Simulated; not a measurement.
**A series of single points on SnO**

System: SnO (P2₁, 4 atoms in the cell).
Method: DFT PBE+D3(BJ), scalar-relativistic, plane waves, PAW, no spin polarisation.

The 6 runs differ only in the geometry, by a strain of the cell at fixed fractional positions. Against run 4, the strain is εxx = η, εxy = 0.01 η and εyy = η. The structure derives from a Materials Project entry.

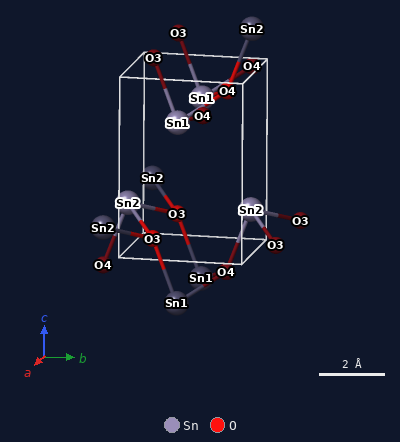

Figure 1. The structure of run 4 (ball-and-stick view of the cell of the calculation, set on other vectors, seen slightly off an axis; neighbours outside the cell are drawn fainter; atoms are numbered from 1 in the order of the input).

**Input of run 4**
```yaml
crystal:
  lattice:
    - [3.3475001592, -0.0446891271, 0.0]
    - [-0.076389468, 5.72205753, 0.0]
    - [0.0, 0.0, 3.9124910623]
  atoms:
    - { symbol: Sn, position: [0.0, 0.2345104856, 0.5269946555] }
    - { symbol: Sn, position: [0.5, 0.7654895144, 0.0269946555] }
    - { symbol: O, position: [0.0, 0.8836051479, 0.7230063445] }
    - { symbol: O, position: [0.5, 0.1163948521, 0.2230063445] }
basis:
  ecutwfc: 520.0
kpoints:
  mp_grid: { grid: [8, 6, 8] }
hamiltonian:
  xc: pbe
  dispersion: d3bj
scf:
  occupations: { method: gaussian, width: 0.05 }
output:
  forces: true
  stress: true
  eigenvalues: true
```

Command:
```bash
dft run input.yaml --threads 1 --pin off --max-ram 2048MiB --backend cpu --events-out ev --progress --plain --runs-dir out
```

Run 3 differs from it as follows:
```diff
-    - [3.3475001592, -0.0446891271, 0.0]
-    - [-0.076389468, 5.72205753, 0.0]
+    - [3.2246469034, -0.0446891271, 0.0]
+    - [-0.076389468, 5.5120580186, 0.0]
```

**Results, with one run withheld**

| run | strain parameter η (%) | free energy per atom, from the lowest run given (meV) | pressure (GPa) | gap on the mesh (eV) |
| --- | --- | --- | --- | --- |
| 1 | −11.0020 | 396.64 | 36.38 | 0.78 |
| 2 | −7.3313 | 159.23 | 19.79 | 1.03 |
| 3 | −3.6707 | ? | ? | ? |
| 4 | 0.0000 | 0.00 | 0.03 | 1.32 |
| 5 | 3.6707 | 30.07 | −5.61 | 1.43 |
| 6 | 7.3313 | 109.67 | −9.05 | 1.43 |

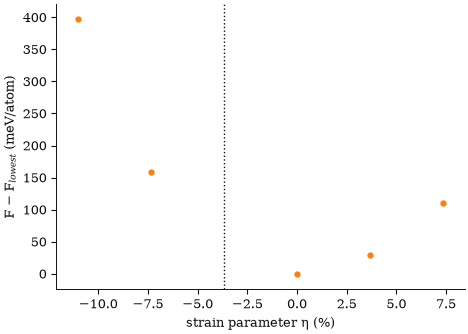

Figure 2. Free energy per atom of the runs given; the dotted line marks run 3.

Fit the runs given and predict run 3.

A cubic polynomial in the coordinate, fitted to the 5 runs given, misses them by at most 1.07 meV per atom. With x = η + 1.4663, it reads F = 3.8573 − 7.3739 x + 2.8455 x² − 0.073246 x³ (meV per atom). At run 3 it gives 34.72 meV per atom, and the run itself gives 36.35. The fit has its minimum at η = −0.0983 %. So low a polynomial doesn't follow these energies more closely. The gap on the mesh lies between 0.78 eV (run 1) and 1.43 eV (run 5); run 3 has 1.20 eV. These are gaps of this functional on this mesh, which can miss the band edges; they aren't the measured gap.

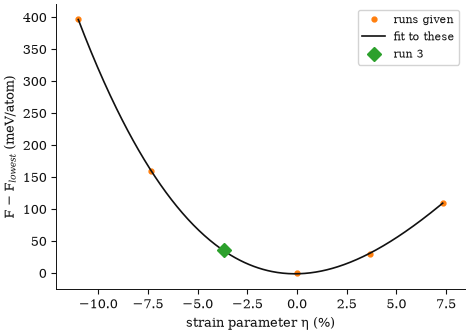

Figure 3. The fit and the withheld run.

**Output, shortened to warnings, some set-up lines, iterations and results (run 3)**
```
Basis set: ecut = 520 eV, 1855 PW (Γ), exchange–correlation on 48×90×60 points (8 copies of the dense FFT grid, shifted against one another)
Symmetry: 2 space group operations
k-points: 130 of 384 (time reversal used)
Initial density: superposition of atomic densities (neutral atoms: chi_scale 0, normalization atom), corrected by the library's trained network
[...]
SCF iter   1: F=—  HF=-13183.837102 eV  |F-HF|=—  |Δ(HF+E_count)|=         —  Δρ=2.76e-3  dr2=5.47e-3  ethr=1.77e-3  ⟨swp⟩=6.2  Hψ=14665  notcnv=0
SCF iter   2: F=—  HF=-13183.836869 eV  |F-HF|=—  |Δ(HF+E_count)|=   2.33e-4  Δρ=1.22e-3  dr2=5.32e-4  ethr=1.37e-5  ⟨swp⟩=3.0  Hψ=6848  notcnv=0
SCF iter   3: F=—  HF=-13183.837041 eV  |F-HF|=—  |Δ(HF+E_count)|=   1.72e-4  Δρ=4.79e-4  dr2=8.30e-5  ethr=1.33e-6  ⟨swp⟩=2.9  Hψ=5722  notcnv=0
SCF iter   4: F=—  HF=-13183.837045 eV  |F-HF|=—  |Δ(HF+E_count)|=   3.85e-6  Δρ=1.25e-4  dr2=1.51e-5  ethr=2.08e-7  ⟨swp⟩=2.1  Hψ=5574  notcnv=0
SCF iter   5: F=—  HF=-13183.837043 eV  |F-HF|=—  |Δ(HF+E_count)|=   1.94e-6  Δρ=3.02e-5  dr2=3.63e-7  ethr=3.78e-8  ⟨swp⟩=2.0  Hψ=5637  notcnv=0
SCF iter   6: F=-13183.837043 eV  HF=-13183.837043 eV  |F-HF|=4.75e-9  |Δ(HF+E_count)|=   4.15e-7  Δρ=5.20e-6  dr2=1.23e-8  ethr=2.50e-10  ⟨swp⟩=6.9  Hψ=14581  notcnv=0
SCF 1 converged in 6 iterations: F = -13183.837043 eV  dr2 = 1.23e-8
SCF converged after 6 iterations
Free energy (F): -13183.837043 eV
Harris-Foulkes:  -13183.837043 eV  (|F-HF|=4.75e-9)
Internal energy: -13183.837043 eV  (E = F + TS)
E sigma→0 (E₀):  -13183.837043 eV
Fermi energy:    9.898150 eV
--- Per-component energies (eV) ---
  E_band       = -185.550624
  E_kinetic    = 727.282500
  E_local      = -2713.184665  (includes V_loc(G=0)·N_el)
  E_nonlocal   = 32.876133
  E_hartree    = 1466.041472
  E_xc         = -913.842411
  E_vxc        = -381.776384  (∫ρ·V_xc dr)
  E_paw        = -8589.682440  (= ΣΔE_a)
  E_vpaw       = -782.833352  (= ΣTr[D̂ρ^β])
  E_aug_tail   = 0.001507  (compensation charges beyond the density's cutoff)
  E_ewald      = -3192.375905
  E_disp       = -0.953235  (pairwise vdW)
  E_smearing   = -0.000000  (= −TS)
  E_closure    = 0.000000  (closes the sum)
  Σ components = -13183.837043   (vs F -13183.837043, Δ=0.00e0)
--- Forces (eV/Å), atoms counted from 1 ---
  atom   1  Sn     0.18152705     1.26791460     0.30384119
  atom   2  Sn    -0.18152705    -1.26791460     0.30384119
  atom   3  O      0.03745035    -0.21029607    -0.30380995
  atom   4  O     -0.03745035     0.21029607    -0.30380995
  max |Σ_I F_I| component: 6.25e-5 eV/Å
--- Stress (GPa, compression-positive) ---
        9.168104       0.897333       0.000000
        0.897333       9.174933       0.000000
        0.000000       0.000000       6.195760
  P = ⅓ Tr σ = 8.1796 GPa (81.796 kbar)
```

Run times: 6 timed runs behind this (PBE+D3(BJ) single point; inputs of 4 atoms) needed 9.6 to 13 s of wall time each (median 11 s), on one thread of Intel Xeon 6975P-C (Granite Rapids). The hosts were shared, so the times are rough. The program was a development build.
